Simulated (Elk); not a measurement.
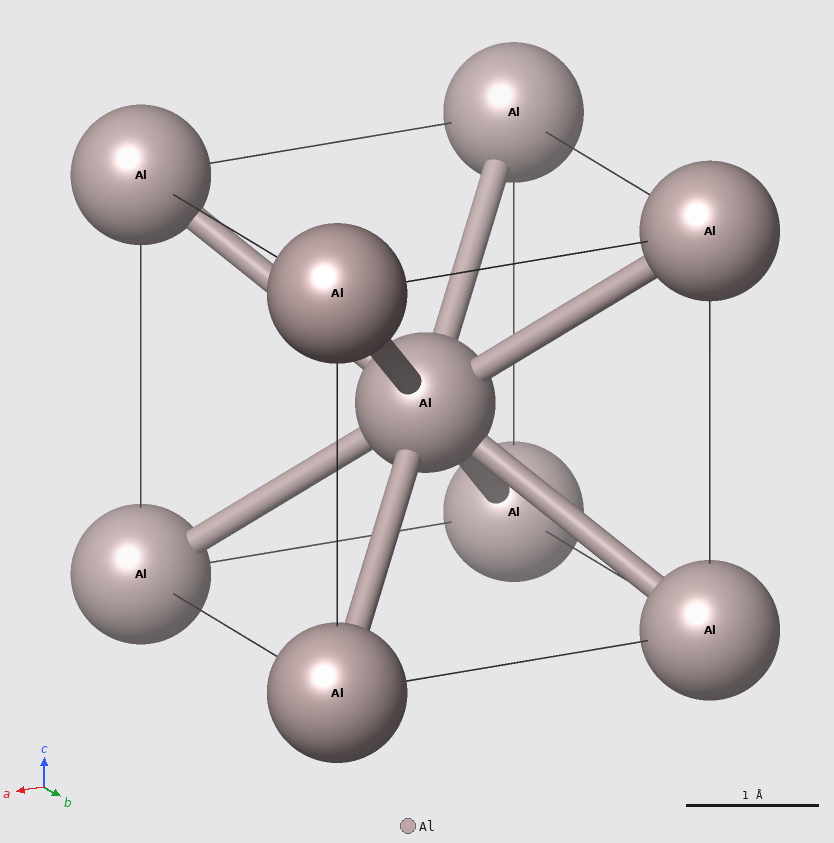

View from a general direction, drawn as a ball-and-stick model. The parallelepiped is the conventional unit cell. Cell: a = 3.204 Å, b = 3.204 Å, c = 3.204 Å, α = 90.00°, β = 90.00°, γ = 90.00°.

The element is aluminium. It belongs to space group Im-3m (No. 229) and has a body-centred cubic lattice. Among the common structure types it is body-centred cubic (W type). The cell holds two atoms. Each Al is bonded to eight Al in a cubic arrangement at about 2.8 Å. The bonds build a three-dimensional framework.

The structure was taken from a structure listed in the Materials Project. The cell was then strained or its atoms displaced on purpose. It went into a calculation with Elk.

Run time: the Elk run behind this took 7 s of wall time on one thread (processor not recorded).
